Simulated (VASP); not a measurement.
# Fe₂B: which moments are parallel?

Fe₂B in the tetragonal space group I4̄2m. Collinear spins, PBE+U in VASP. Red arrows stand for moments up, blue ones for moments down; the arrows' direction in space is only a way to draw them. Other atoms are drawn small. Thin lines mark a cell that repeats in the calculation.

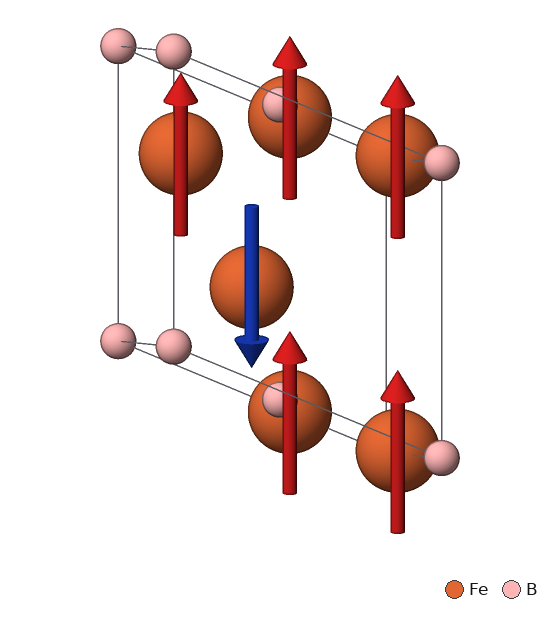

The Fe atoms carry 1.75 to 2.06 μB each, as VASP attributes them to the atoms. Weaker moments, up to 0.11 μB on B, have no arrow. The moments don't cancel: 4.15 μB remain in this cell. Whether this order is the lowest in energy takes runs of other orders to tell.

Cost of the run (VASP, SCF, PBE+U, spin-polarised, Fe2B, 6 atoms, k-mesh 5×5×5, cutoff 390 eV): 1.7 min of wall time on 2 MPI ranks of AMD EPYC 7R13 (Zen 3), shared host.
